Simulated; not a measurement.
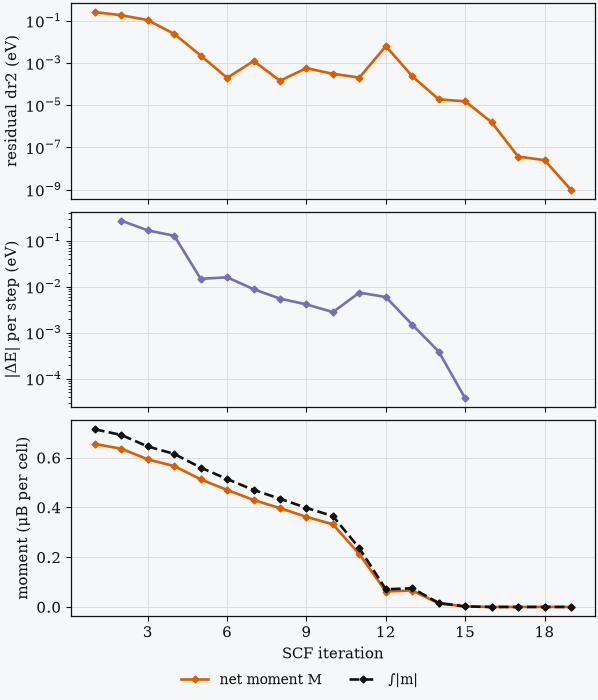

The plot shows the SCF iterations of a calculation: density residual dr2, step-to-step change of the Harris–Foulkes energy, magnetic moments. Energy differences below 3 × 10⁻⁶ eV aren't drawn. dr2 is the charge part; the magnetisation has a residual of its own.

Program: an electronic-structure code.

```
crystal:
  lattice:
    - [2.0498977348, -2.0222686959, 0.0]
    - [2.0498977348, 2.0222686959, 0.0]
    - [-0.0245657288, 0.0, 5.1763391994]
  atoms:
    - { symbol: Cu, position: [0.5, 0.0, 0.5], spin: 1.0 }
    - { symbol: Cu, position: [0.0, 0.5, 0.0], spin: 1.0 }
    - { symbol: O, position: [0.998376095, 0.001623905, 0.25] }
    - { symbol: O, position: [0.001623905, 0.998376095, 0.75] }
magnetization:
  spin_polarized: true
kpoints:
  mp_grid: { grid: [16, 16, 9] }
scf:
  occupations: { method: fermi_dirac, width: 0.05 }
hamiltonian:
  xc: pbe
  pseudopotentials: { kind: paw }
output:
  forces: true
  stress: true
  populations: true
  efg:
    quadrupole_moments_barn: { Cu: -0.22, O: -0.02558 }
    contact_densities: true
```

Command:
```bash
dft run input.yaml --threads 4 --pin off --max-ram 8192MiB --backend cpu --events-out ev --progress --plain --runs-dir out
```

> Was self-consistency reached?

It converged, after 19 iterations. The residual falls unevenly and jumps up by a factor of two or more 3 times on the way down, most sharply at step 12 (by a factor of about 30). The program keeps the magnetisation out of the quasi-Newton mixer until iteration 9 and then restarts the mixer with it.

> What happens to the magnetisation?

The net moment goes from 0.7 to 0.0 μB per cell. ∫|m| ends at 0.0 μB, so the magnetism dies out.

Run time: the run behind this (4 atoms in its input) took 21 s of wall time on 4 threads of Intel Xeon 6975P-C (Granite Rapids), with a peak memory of 1.3 GiB. The host was shared with other jobs. The program was a development build.
